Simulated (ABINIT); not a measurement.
**HfB: optical-spectrum calculation (part 1 of 2)**

System: HfB (2 atoms in the cell).
Method: Kohn-Sham DFT of a periodic cell, PBEsol, PseudoDojo NC SR PBEsol v0.4 stringent, no spin polarisation (ABINIT 10.8.3).

The structure derives from an entry of the Crystallography Open Database. The geometry was changed: volume scaled by 0.92.

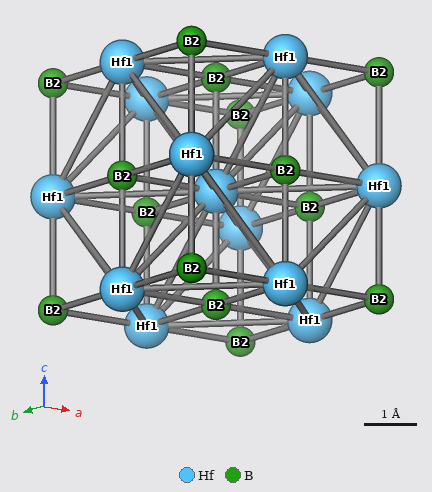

**Figure 1.** The structure (ball-and-stick view of the cell 4 times as large as that of the calculation, set on its symmetry axes, seen at an oblique angle; atoms are numbered from 1 in the order of the input). An atom can appear more than once, as a periodic image. Near neighbours in the periodic cell (some may lie outside the picture): Hf has 6 B at 2.25 Å and 12 Hf at 3.18 Å; B has 6 Hf at 2.25 Å.

## Input file
```
ndtset 3

pp_dirpath "./"
pseudos "Hf.upf, B.upf"

acell 6.0041995906 6.0041995906 6.0041995906
rprim
     0.0000000000     0.7071067812     0.7071067812
     0.7071067812     0.0000000000     0.7071067812
     0.7071067812     0.7071067812     0.0000000000
ntypat 2
znucl 72 5
natom 2
typat 1 2
chkprim 0
chksymtnons 0
tolsym 1.0e-6
xred
            1/2            1/2            1/2
            0.0            0.0            0.0

ecut 62.0

ngkpt 6 6 6
nshiftk 4
shiftk
     0.5000000000     0.5000000000     0.5000000000
     0.5000000000     0.0000000000     0.0000000000
     0.0000000000     0.5000000000     0.0000000000
     0.0000000000     0.0000000000     0.5000000000
istwfk *1

ixc -116133

occopt 3
tsmear 0.05 eV

nstep 80

iomode 3
prteig 0
prtebands 0

nband1 19
tolvrs1 1.0e-12
prtden1 1
prtwf1 0
kptopt1 1

iscf2 -3
getden2 1
nband2 24
nbdbuf2 4
tolwfr2 1.0e-12
nstep2 120
prtden2 0
kptopt2 1

optdriver3 8
wfk_task3 "wfk_optics_fullbz"
getwfk3 2
nband3 20
kptopt3 1
prtevk3 1
inclvkb3 2
```

## File optic.abi
```
&FILES
 ddkfile_1 = 'runo_DS3_1_EVK.nc',
 ddkfile_2 = 'runo_DS3_2_EVK.nc',
 ddkfile_3 = 'runo_DS3_3_EVK.nc',
 wfkfile = 'runo_DS3_WFK.nc'
/
&PARAMETERS
 broadening = 0.007350,
 domega = 0.002,
 maxomega = 0.8,
 scissor = 0.000000,
 tolerance = 0.002
/
&COMPUTATIONS
 num_lin_comp = 1,
 lin_comp = 11,
 num_nonlin_comp = 0
/
```

Machine: 1 thread of Arm Neoverse V2, 24 GiB of memory available, shared host.

Run as:
```bash
abinit run.abi > log 2>&1
optic optic.abi > optic.log 2>&1
```

## What the program printed
```
.Version 10.8.3 of ABINIT
 DATASET    1 : space group Fm -3 m (#225); Bravais cF (face-center cubic)
================================================================================
 Values of the parameters that define the memory need for DATASET  1.
     intxc =       0    ionmov =       0      iscf =       7    lmnmax =       8
     lnmax =       8     mgfft =      45  mpssoang =       4    mqgrid =    3001
     natom =       2  nloc_mem =       1    nspden =       1   nspinor =       1
    nsppol =       1      nsym =      48    n1xccc =    2501    ntypat =       2
    occopt =       3   xclevel =       2
       mpw =        3590          nfft =       91125          nkpt =          28
================================================================================
================================================================================

 DATASET    2 : space group Fm -3 m (#225); Bravais cF (face-center cubic)
================================================================================
 Values of the parameters that define the memory need for DATASET  2.
     intxc =       0    ionmov =       0      iscf =      -3    lmnmax =       8
     lnmax =       8     mgfft =      45  mpssoang =       4    mqgrid =    3001
     natom =       2  nloc_mem =       1    nspden =       1   nspinor =       1
    nsppol =       1      nsym =      48    n1xccc =    2501    ntypat =       2
    occopt =       3   xclevel =       2
       mpw =        3590          nfft =       91125          nkpt =          28
================================================================================
================================================================================

 DATASET    3 : space group Fm -3 m (#225); Bravais cF (face-center cubic)
================================================================================
 Values of the parameters that define the memory need for DATASET  3.
     intxc =       0    ionmov =       0      iscf =       7    lmnmax =       8
     lnmax =       8     mgfft =      45  mpssoang =       4    mqgrid =    3001
     natom =       2  nloc_mem =       1    nspden =       1   nspinor =       1
    nsppol =       1      nsym =      48    n1xccc =    2501    ntypat =       2
    occopt =       3   xclevel =       2
       mpw =        3590          nfft =       91125          nkpt =          28
================================================================================
================================================================================

--------------------------------------------------------------------------------
------------- Echo of variables that govern the present computation ------------
--------------------------------------------------------------------------------
 -outvars: echo values of preprocessed input variables --------
            acell      6.0041995906E+00  6.0041995906E+00  6.0041995906E+00 Bohr
              amu      1.78490000E+02  1.08110000E+01
          chkprim           0
      chksymtnons           0
             ecut      6.20000000E+01 Hartree
           getden1          0
           getden2          1
           getden3          0
           getwfk1          0
           getwfk2          0
           getwfk3          2
             iscf1          7
             iscf2         -3
             iscf3          7
              ixc     -116133
           jdtset        1    2    3
         kptrlatt        6   -6    6     -6    6    6     -6   -6    6
          kptrlen      5.09473230E+01
            natom           2
            nband1         19
            nband2         24
            nband3         20
           nbdbuf1          0
           nbdbuf2          4
           nbdbuf3          0
           ndtset           3
            ngfft          45      45      45
             nkpt          28
            nstep1         80
            nstep2        120
            nstep3         80
             nsym          48
           ntypat           2
           occopt           3
        optdriver1          0
        optdriver2          0
        optdriver3          8
           prtden1          1
           prtden2          0
           prtden3          1
        prtebands           0
           prteig           0
           prtevk1          0
           prtevk2          0
           prtevk3          1
            prtwf1          0
            prtwf2          1
            prtwf3          1
            rprim      0.0000000000E+00  7.0710678120E-01  7.0710678120E-01
                       7.0710678120E-01  0.0000000000E+00  7.0710678120E-01
                       7.0710678120E-01  7.0710678120E-01  0.0000000000E+00
           shiftk      5.00000000E-01  5.00000000E-01  5.00000000E-01
          spgroup         225
           tolsym      1.00000000E-06
           tolvrs1     1.00000000E-12
           tolvrs2     0.00000000E+00
           tolvrs3     0.00000000E+00
           tolwfr1     0.00000000E+00
           tolwfr2     1.00000000E-12
           tolwfr3     0.00000000E+00
           tsmear      1.83746611E-03 Hartree
            typat      1  2
         wfk_task1          0
         wfk_task2          0
         wfk_task3          7
           xangst      2.2466801871E+00  2.2466801871E+00  2.2466801871E+00
                       0.0000000000E+00  0.0000000000E+00  0.0000000000E+00
            xcart      4.2456102462E+00  4.2456102462E+00  4.2456102462E+00
                       0.0000000000E+00  0.0000000000E+00  0.0000000000E+00
             xred      5.0000000000E-01  5.0000000000E-01  5.0000000000E-01
                       0.0000000000E+00  0.0000000000E+00  0.0000000000E+00
            znucl       72.00000    5.00000

================================================================================

 chkinp: Checking input parameters for consistency, jdtset=   1.

 chkinp: Checking input parameters for consistency, jdtset=   2.

 chkinp: Checking input parameters for consistency, jdtset=   3.

================================================================================
== DATASET  1 ==================================================================

--- !DatasetInfo
iteration_state: {dtset: 1, }
dimensions: {natom: 2, nkpt: 28, mband: 19, nsppol: 1, nspinor: 1, nspden: 1, mpw: 3590, }
cutoff_energies: {ecut:  62.0, pawecutdg:  -1.0, }
electrons: {nelect:   2.90000000E+01, charge:   0.00000000E+00, occopt:   3.00000000E+00, tsmear:   1.83746611E-03, }
meta: {optdriver: 0, ionmov: 0, optcell: 0, iscf: 7, paral_kgb: 0, }
...

 Real(R)+Recip(G) space primitive vectors, cartesian coordinates (Bohr,Bohr^-1):
 R(1)=  0.0000000  4.2456102  4.2456102  G(1)= -0.1177687  0.1177687  0.1177687
 R(2)=  4.2456102  0.0000000  4.2456102  G(2)=  0.1177687 -0.1177687  0.1177687
 R(3)=  4.2456102  4.2456102  0.0000000  G(3)=  0.1177687  0.1177687 -0.1177687
 Unit cell volume ucvol=  1.5305600E+02 bohr^3
 Angles (23,13,12)=  6.00000000E+01  6.00000000E+01  6.00000000E+01 degrees

 getcut: wavevector=  0.0000  0.0000  0.0000  ngfft=  45  45  45
         ecut(hartree)=     62.000   => boxcut(ratio)=   2.06746

--- Pseudopotential description ------------------------------------------------
- pspini: atom type   1  psp file is ./Hf.upf
  72.00000  26.00000  180301                  znucl, zion, pspdat
12 -116133 3 -1 1656                          pspcod,pspxc,lmax,lloc,mmax
     nproj     2     2     2     2

- pspini: atom type   2  psp file is ./B.upf
   5.00000   3.00000  180301                  znucl, zion, pspdat
12 -116133 1 -1 1534                          pspcod,pspxc,lmax,lloc,mmax
     nproj     2     2     0     0

   1.11998678E+03                                ecore*ucvol(ha*bohr**3)
--------------------------------------------------------------------------------

================================================================================

--- !BeginCycle
iteration_state: {dtset: 1, }
solver: {iscf: 7, nstep: 80, nline: 4, wfoptalg: 0, }
tolerances: {tolvrs: 1.00E-12, }
...

     iter   Etot(hartree)      deltaE(h)  residm     vres2
 ETOT  1  -261.64501541095    -2.616E+02 1.070E+00 1.224E+05
 ETOT  2  -260.74076300416     9.043E-01 8.480E-01 2.838E+05
 ETOT  3  -282.18762279495    -2.145E+01 2.167E-01 5.119E+04
 ETOT  4  -284.78426614813    -2.597E+00 4.255E-02 2.415E+04
 ETOT  5  -285.52429427826    -7.400E-01 1.171E-02 1.628E+04
 ETOT  6  -285.95675843273    -4.325E-01 4.551E-03 1.160E+04
 ETOT  7  -286.20725358729    -2.505E-01 4.094E-03 8.879E+03
 ETOT  8  -286.98601535907    -7.788E-01 1.269E-02 3.303E+02
 ETOT  9  -286.95897519279     2.704E-02 4.085E-03 6.287E+02
 ETOT 10  -287.01346231443    -5.449E-02 4.725E-03 2.957E+00
 ETOT 11  -287.01375586683    -2.936E-04 2.361E-03 7.079E-01
 ETOT 12  -287.01380264509    -4.678E-05 6.922E-03 7.692E-02
 ETOT 13  -287.01381490698    -1.226E-05 4.955E-04 5.790E-04
 ETOT 14  -287.01381494178    -3.480E-08 7.603E-04 2.777E-04
 ETOT 15  -287.01381499277    -5.100E-08 6.879E-04 4.411E-07
 ETOT 16  -287.01381499296    -1.844E-10 2.438E-03 2.000E-07
 ETOT 17  -287.01381499300    -3.860E-11 1.405E-03 6.780E-09
 ETOT 18  -287.01381499298     2.052E-11 3.696E-03 2.233E-11
 ETOT 19  -287.01381499299    -7.788E-12 1.204E-03 1.778E-11
 ETOT 20  -287.01381499299    -5.627E-12 2.540E-03 4.001E-14

 At SCF step   20       vres2   =  4.00E-14 < tolvrs=  1.00E-12 =>converged.

 Cartesian components of stress tensor (hartree/bohr^3)
  sigma(1 1)= -1.61225091E-03  sigma(3 2)=  0.00000000E+00
  sigma(2 2)= -1.61225091E-03  sigma(3 1)=  0.00000000E+00
  sigma(3 3)= -1.61225091E-03  sigma(2 1)=  0.00000000E+00
```

Time and hardware: the ABINIT run behind this (2 atoms in its input) took 4.2 min on one thread of Arm Neoverse V2. The machine was shared with other jobs, which can slow a run.
